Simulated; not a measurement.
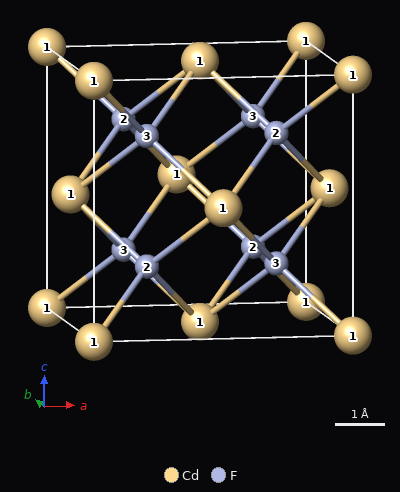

**Figure 1.** The starting structure (ball-and-stick view of the cell 4 times as large as that of the calculation, set on its symmetry axes, seen slightly off an axis; atoms are numbered from 1 in the order of the input).

## Run report: CdF$_{2}$, geometry relaxation (part 1 of 2)

The run: geometry relaxation of CdF$_{2}$ (Fm-3m, 3 atoms in the cell). Method and program: DFT LDA, scalar-relativistic, plane waves, PAW, no spin polarisation.

The structure derives from a Materials Project entry. Figures and captions count atoms from 1; the log counts them from 0 in places.

### Output
```
Engine: dft, x86_64-unknown-linux-gnu
Pseudopotentials: kind: paw
Pseudopotential: Cd, paw, valence charge 20, recommended cutoff 420 eV (normal), Cd.paw
Pseudopotential: F, paw, valence charge 7, recommended cutoff 420 eV (normal), F.paw
Functional definition: SPW92
  exchange = slater_x
  correlation = pw_c
Crystal: 3 atoms, lattice volume = 39.389 Å³
Basis set: ecut = 420 eV, 749 PW (Γ)
Bands: 21, of which v1, the nominal top of the filled ones, is band 17 counted from 1 (16 counted from 0)
Symmetry: 48 space group operations
Space group: Fm-3m (ITA 225), of the structure as read, at distance tolerance 3.4e-5 Å
k-points: 29 of 512
Non-local potential: Cd, projectors of the file, l = 0: 3, l = 1: 2, l = 2: 2, l = 3: 1
Non-local potential: F, projectors of the file, l = 0: 2, l = 1: 2, l = 2: 1
PAW form: soft (Blöchl's): semilocal exchange-correlation on the pseudo side does not see the compensation charge
PAW frozen core: Cd, regenerated for the run's functional, and the local potential with it (the file was generated under x = pbe(κ = 0.804, μ = 0.2195149727645171), c = pbe(β = 0.06672455060314922))
PAW frozen core: F, regenerated for the run's functional, and the local potential with it (the file was generated under x = pbe(κ = 0.804, μ = 0.2195149727645171), c = pbe(β = 0.06672455060314922))
PAW one-centre angular grid: Cd, 590 points (default); XC on 64 Gauss nodes
PAW one-centre angular grid: F, 110 points (default); XC on 64 Gauss nodes
Initial density: superposition of atomic densities (neutral atoms: chi_scale 0, normalization atom), corrected by the library's trained network
Initial wavefunctions: pseudopotential atomic-orbital guess
Functional: x = slater, c = lda
SCF iter   1: F=—  HF=-9706.351535 eV  |F-HF|=—  |Δ(HF+E_count)|=         —  Δρ=2.37e-2  dr2=1.57e-1  ethr=1.77e-3  ⟨swp⟩=5.2  Hψ=2543  notcnv=0
preconditioner: auto → none  [insulator: Δε(μ)=2.497 eV  Ē_g=15.957 eV  σ=0.020 eV  W_gap=1.00  n_scr=14 (ndim 8)  ℏωp=30.2 eV  f_vac=0.126  D(μ)=0.00/eV (n_scr^D=0)  ε∞_Penn≈4.6]
SCF iter   2: F=—  HF=-9706.315127 eV  |F-HF|=—  |Δ(HF+E_count)|=   3.64e-2  Δρ=1.29e-2  dr2=3.34e-2  ethr=4.62e-4  ⟨swp⟩=2.0  Hψ=1334  notcnv=0
SCF iter   3: F=—  HF=-9706.304825 eV  |F-HF|=—  |Δ(HF+E_count)|=   1.03e-2  Δρ=2.03e-3  dr2=7.85e-4  ethr=9.83e-5  ⟨swp⟩=2.0  Hψ=1094  notcnv=0
SCF iter   4: F=—  HF=-9706.304577 eV  |F-HF|=—  |Δ(HF+E_count)|=   2.48e-4  Δρ=8.59e-4  dr2=9.28e-5  ethr=2.31e-6  ⟨swp⟩=1.3  Hψ=720  notcnv=0
SCF iter   5: F=—  HF=-9706.304531 eV  |F-HF|=—  |Δ(HF+E_count)|=   4.58e-5  Δρ=2.77e-5  dr2=1.47e-7  ethr=2.73e-7  ⟨swp⟩=2.0  Hψ=986  notcnv=0
SCF iter   6: F=-9706.304531 eV  HF=-9706.304531 eV  |F-HF|=4.11e-10  |Δ(HF+E_count)|=   6.71e-9  Δρ=4.03e-6  dr2=2.84e-9  ethr=2.94e-10  ⟨swp⟩=4.8  Hψ=2280  notcnv=0
the search or the solves at the SCF's close seem to have found levels that the self-consistency loop had missed (the run counts 1). By its estimate they hold under 1e-12 electrons; where the run keeps them, the occupations were computed again with them
SCF 1 converged in 6 iterations: F = -9706.304531 eV  dr2 = 2.84e-9
  greatest PAW one-centre occupation: 1.000 electrons in one spin orbital (limit 2), on the Cd atom at site 0 (counted from 0), in its partial waves of l = 0
relax step   1: F+E_penalty+E_count = -9706.30453108 eV  Δ(F+E_penalty+E_count) = +0.000e0 eV  max|allowed force component| = 5.397e-18 eV/Å  Δτ_max = 0.0000 Å  P = -6.401 GPa  Ω = 39.389 Å³  (6 SCF iters, dr2 threshold 1.00e-7 eV, accepted)
Crystal: 3 atoms, lattice volume = 37.219 Å³
Basis set: ecut = 420 eV, 725 PW (Γ)
Initial density: handed on by an earlier stage of this run
Initial wavefunctions: those handed on with the density
iter 1 solved again at ethr=7.76e-5 eV; its pass at ethr=3.10e-3 eV (dr2=2.64e-2 eV) is discarded
SCF iter   1: F=—  HF=-9706.371603 eV  |F-HF|=—  |Δ(HF+E_count)|=         —  Δρ=6.83e-3  dr2=2.60e-2  ethr=7.76e-5  ⟨swp⟩=1.0  Hψ=3253  notcnv=0
preconditioner: auto → none  [insulator: Δε(μ)=2.917 eV  Ē_g=16.625 eV  σ=0.020 eV  W_gap=1.00  n_scr=14 (ndim 8)  ℏωp=31.0 eV  f_vac=0.119  D(μ)=0.00/eV (n_scr^D=0)  ε∞_Penn≈4.5]
SCF iter   2: F=—  HF=-9706.362550 eV  |F-HF|=—  |Δ(HF+E_count)|=   9.05e-3  Δρ=5.74e-3  dr2=5.37e-3  ethr=7.64e-5  ⟨swp⟩=3.0  Hψ=1097  notcnv=0
SCF iter   3: F=—  HF=-9706.360896 eV  |F-HF|=—  |Δ(HF+E_count)|=   1.65e-3  Δρ=1.45e-3  dr2=5.47e-4  ethr=1.58e-5  ⟨swp⟩=2.9  Hψ=1403  notcnv=0
SCF iter   4: F=—  HF=-9706.360683 eV  |F-HF|=—  |Δ(HF+E_count)|=   2.13e-4  Δρ=5.47e-4  dr2=6.20e-5  ethr=1.61e-6  ⟨swp⟩=2.7  Hψ=1038  notcnv=0
SCF iter   5: F=—  HF=-9706.360657 eV  |F-HF|=—  |Δ(HF+E_count)|=   2.58e-5  Δρ=6.34e-5  dr2=6.89e-7  ethr=1.82e-7  ⟨swp⟩=2.1  Hψ=977  notcnv=0
SCF iter   6: F=-9706.360657 eV  HF=-9706.360657 eV  |F-HF|=9.71e-10  |Δ(HF+E_count)|=   2.56e-7  Δρ=3.18e-6  dr2=1.53e-9  ethr=8.82e-10  ⟨swp⟩=5.0  Hψ=2297  notcnv=0
SCF 2 converged in 6 iterations: F = -9706.360657 eV  dr2 = 1.53e-9
relax step   2: F+E_penalty+E_count = -9706.36065711 eV  Δ(F+E_penalty+E_count) = -5.613e-2 eV  max|allowed force component| = 4.934e-17 eV/Å  Δτ_max = 0.0000 Å  P = +0.283 GPa  Ω = 37.219 Å³  energy of the carried Pulay correction = +1.247e-2 eV  (6 SCF iters, dr2 threshold 3.00e-7 eV, accepted)
Crystal: 3 atoms, lattice volume = 37.306 Å³
iter 1 solved again at ethr=1.79e-7 eV; its pass at ethr=3.10e-3 eV (dr2=6.07e-5 eV) is discarded
SCF iter   1: F=—  HF=-9706.360233 eV  |F-HF|=—  |Δ(HF+E_count)|=         —  Δρ=2.79e-4  dr2=4.44e-5  ethr=1.79e-7  ⟨swp⟩=2.6  Hψ=3077  notcnv=0
preconditioner: auto → none  [insulator: Δε(μ)=2.981 eV  Ē_g=16.567 eV  σ=0.020 eV  W_gap=1.00  n_scr=14 (ndim 8)  ℏωp=31.0 eV  f_vac=0.121  D(μ)=0.00/eV (n_scr^D=0)  ε∞_Penn≈4.5]
SCF iter   2: F=—  HF=-9706.360217 eV  |F-HF|=—  |Δ(HF+E_count)|=   1.58e-5  Δρ=2.34e-4  dr2=8.93e-6  ethr=1.31e-7  ⟨swp⟩=2.0  Hψ=927  notcnv=0
SCF iter   3: F=—  HF=-9706.360214 eV  |F-HF|=—  |Δ(HF+E_count)|=   2.69e-6  Δρ=5.89e-5  dr2=9.66e-7  ethr=2.63e-8  ⟨swp⟩=2.0  Hψ=965  notcnv=0
SCF iter   4: F=-9706.360214 eV  HF=-9706.360214 eV  |F-HF|=8.16e-8  |Δ(HF+E_count)|=   3.99e-7  Δρ=2.33e-5  dr2=1.17e-7  ethr=5.88e-10  ⟨swp⟩=5.0  Hψ=2484  notcnv=0
SCF 3 converged in 4 iterations: F = -9706.360214 eV  dr2 = 1.17e-7
relax step   3: F+E_penalty+E_count = -9706.36021361 eV  Δ(F+E_penalty+E_count) = +4.435e-4 eV  max|allowed force component| = 4.163e-17 eV/Å  Δτ_max = 0.0000 Å  P = -0.024 GPa  Ω = 37.306 Å³  energy of the carried Pulay correction = +1.196e-2 eV  (4 SCF iters, dr2 threshold 2.00e-7 eV, accepted)
Initial wavefunctions: pseudopotential atomic-orbital guess (no wavefunctions were taken with the density)
iter 1 solved again at ethr=5.45e-8 eV; its pass at ethr=3.10e-3 eV (dr2=1.85e-5 eV) is discarded
SCF iter   1: F=—  HF=-9706.351366 eV  |F-HF|=—  |Δ(HF+E_count)|=         —  Δρ=6.41e-4  dr2=2.28e-5  ethr=5.45e-8  ⟨swp⟩=3.1  Hψ=4144  notcnv=0
preconditioner: auto → none  [insulator: Δε(μ)=2.978 eV  Ē_g=16.569 eV  σ=0.020 eV  W_gap=1.00  n_scr=14 (ndim 8)  ℏωp=31.0 eV  f_vac=0.121  D(μ)=0.00/eV (n_scr^D=0)  ε∞_Penn≈4.5]
SCF iter   2: F=—  HF=-9706.351359 eV  |F-HF|=—  |Δ(HF+E_count)|=   7.15e-6  Δρ=2.70e-4  dr2=8.73e-6  ethr=5.45e-8  ⟨swp⟩=2.0  Hψ=986  notcnv=0
SCF iter   3: F=—  HF=-9706.351360 eV  |F-HF|=—  |Δ(HF+E_count)|=   9.81e-7  Δρ=1.53e-4  dr2=1.88e-6  ethr=2.57e-8  ⟨swp⟩=2.0  Hψ=868  notcnv=0
SCF iter   4: F=—  HF=-9706.351354 eV  |F-HF|=—  |Δ(HF+E_count)|=   6.01e-6  Δρ=1.21e-5  dr2=1.51e-8  ethr=5.52e-9  ⟨swp⟩=2.0  Hψ=986  notcnv=0
SCF iter   5: F=—  HF=-9706.351354 eV  |F-HF|=—  |Δ(HF+E_count)|=  7.22e-10  Δρ=3.33e-6  dr2=1.56e-9  ethr=4.44e-11  ⟨swp⟩=2.8  Hψ=1181  notcnv=0
SCF iter   6: F=-9706.351354 eV  HF=-9706.351354 eV  |F-HF|=3.64e-12  |Δ(HF+E_count)|=  2.18e-10  Δρ=1.79e-7  dr2=7.49e-12  ethr=1.00e-12  ⟨swp⟩=4.0  Hψ=2872  notcnv=0
SCF 4 converged in 6 iterations: F = -9706.351354 eV  dr2 = 7.49e-12
relax step   4: F+E_penalty+E_count = -9706.35135418 eV  Δ(F+E_penalty+E_count) = +8.859e-3 eV  max|allowed force component| = 4.125e-17 eV/Å  Δτ_max = 0.0000 Å  P = -0.477 GPa  Ω = 37.306 Å³  stress off target by 4.77e-1 GPa  SCF on the basis re-selected at this cell (its energy is not comparable with the rows above)  (6 SCF iters)
basis re-selected at this cell: Δ(F+E_penalty+E_count) = +8.859e-3 eV, ΔP = -0.453 GPa vs the last step (what re-selecting the basis moved, of the pressure what is left beyond the Pulay correction that the steps carried, after the strain that the cell walked since its last selection, with what the two solves' SCF thresholds leave and, on support functions, any second-order correction that the steps lacked; it is no measure of the basis error at this ecutwfc). This SCF's stress stands 4.77e-1 GPa from its target on what of the cell is left free (relax.cell.stress_tol is 5.00e-2 GPa) and its largest allowed force component is 4.12e-17 eV/Å (relax.f_tol is 5.00e-3 eV/Å): not within both, so this SCF does not close the relaxation
Crystal: 3 atoms, lattice volume = 37.170 Å³
iter 1 solved again at ethr=4.34e-7 eV; its pass at ethr=3.10e-3 eV (dr2=1.48e-4 eV) is discarded
SCF iter   1: F=—  HF=-9706.352387 eV  |F-HF|=—  |Δ(HF+E_count)|=         —  Δρ=4.37e-4  dr2=1.07e-4  ethr=4.34e-7  ⟨swp⟩=2.3  Hψ=2968  notcnv=0
preconditioner: auto → none  [insulator: Δε(μ)=2.988 eV  Ē_g=16.602 eV  σ=0.020 eV  W_gap=1.00  n_scr=14 (ndim 8)  ℏωp=31.1 eV  f_vac=0.121  D(μ)=0.00/eV (n_scr^D=0)  ε∞_Penn≈4.5]
SCF iter   2: F=—  HF=-9706.352349 eV  |F-HF|=—  |Δ(HF+E_count)|=   3.80e-5  Δρ=3.63e-4  dr2=2.12e-5  ethr=3.16e-7  ⟨swp⟩=2.0  Hψ=927  notcnv=0
SCF iter   3: F=—  HF=-9706.352343 eV  |F-HF|=—  |Δ(HF+E_count)|=   6.39e-6  Δρ=9.28e-5  dr2=2.33e-6  ethr=6.22e-8  ⟨swp⟩=2.0  Hψ=965  notcnv=0
SCF iter   4: F=-9706.352342 eV  HF=-9706.352342 eV  |F-HF|=2.04e-7  |Δ(HF+E_count)|=   9.34e-7  Δρ=3.76e-5  dr2=2.91e-7  ethr=8.82e-10  ⟨swp⟩=2.3  Hψ=2281  notcnv=0
SCF 5 converged in 4 iterations: F = -9706.352342 eV  dr2 = 2.91e-7
relax step   5: F+E_penalty+E_count = -9706.35234159 eV  Δ(F+E_penalty+E_count) = -9.874e-4 eV  max|allowed force component| = 4.433e-17 eV/Å  Δτ_max = 0.0000 Å  P = -0.001 GPa  Ω = 37.170 Å³  energy of the carried Pulay correction = +7.859e-4 eV  (4 SCF iters, dr2 threshold 3.00e-7 eV, accepted)
iter 1 solved again at ethr=1.91e-8 eV; its pass at ethr=3.10e-3 eV (dr2=6.48e-6 eV) is discarded
SCF iter   1: F=—  HF=-9706.351539 eV  |F-HF|=—  |Δ(HF+E_count)|=         —  Δρ=3.70e-5  dr2=2.10e-7  ethr=1.91e-8  ⟨swp⟩=3.0  Hψ=4247  notcnv=0
preconditioner: auto → none  [insulator: Δε(μ)=2.992 eV  Ē_g=16.599 eV  σ=0.020 eV  W_gap=1.00  n_scr=14 (ndim 8)  ℏωp=31.1 eV  f_vac=0.121  D(μ)=0.00/eV (n_scr^D=0)  ε∞_Penn≈4.5]
SCF iter   2: F=—  HF=-9706.351527 eV  |F-HF|=—  |Δ(HF+E_count)|=   1.20e-5  Δρ=1.98e-5  dr2=3.71e-8  ethr=6.18e-10  ⟨swp⟩=2.1  Hψ=788  notcnv=0
SCF iter   3: F=—  HF=-9706.351527 eV  |F-HF|=—  |Δ(HF+E_count)|=   6.08e-9  Δρ=4.50e-6  dr2=4.17e-9  ethr=1.09e-10  ⟨swp⟩=3.0  Hψ=1221  notcnv=0
SCF iter   4: F=—  HF=-9706.351527 eV  |F-HF|=—  |Δ(HF+E_count)|=   1.51e-9  Δρ=7.55e-7  dr2=1.14e-10  ethr=1.23e-11  ⟨swp⟩=2.2  Hψ=1005  notcnv=0
SCF iter   5: F=-9706.351527 eV  HF=-9706.351527 eV  |F-HF|=1.64e-11  |Δ(HF+E_count)|=  2.18e-11  Δρ=2.90e-7  dr2=1.88e-11  ethr=1.00e-12  ⟨swp⟩=5.2  Hψ=2493  notcnv=0
SCF 6 converged in 5 iterations: F = -9706.351527 eV  dr2 = 1.88e-11
relax step   6: F+E_penalty+E_count = -9706.35152656 eV  Δ(F+E_penalty+E_count) = +8.150e-4 eV  max|allowed force component| = 4.510e-17 eV/Å  Δτ_max = 0.0000 Å  P = -0.021 GPa  Ω = 37.170 Å³  stress off target by 2.06e-2 GPa  SCF on the basis re-selected at this cell (its energy is not comparable with the rows above)  (5 SCF iters)
```

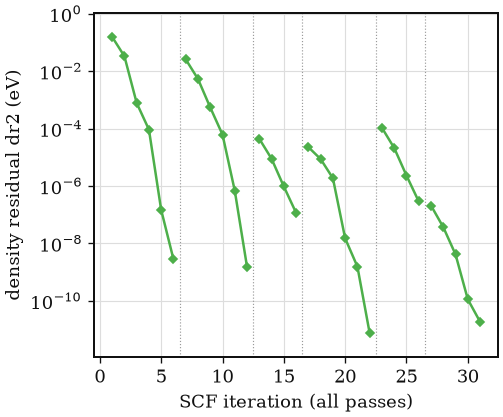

**Figure 2.** Convergence of the self-consistent field: density residual dr2 against the SCF iteration. The dotted lines part the SCF passes of the relaxation: geometry steps, rejected trials and re-solves on a re-selected basis. The 6 passes take 4 to 6 iterations each, 31 in all.

The LDA cell relaxation behind this (3 atoms in its input) took 5.1 s (wall time) on 4 threads of AMD EPYC (Zen 3), with a peak memory of 0.35 GiB. Launch command: `dft run input.yaml --threads 4 --pin off --max-ram 8192MiB --backend cpu --events-out ev --progress --plain --runs-dir out`. The host was shared, so the time is rough. The program was a development build.
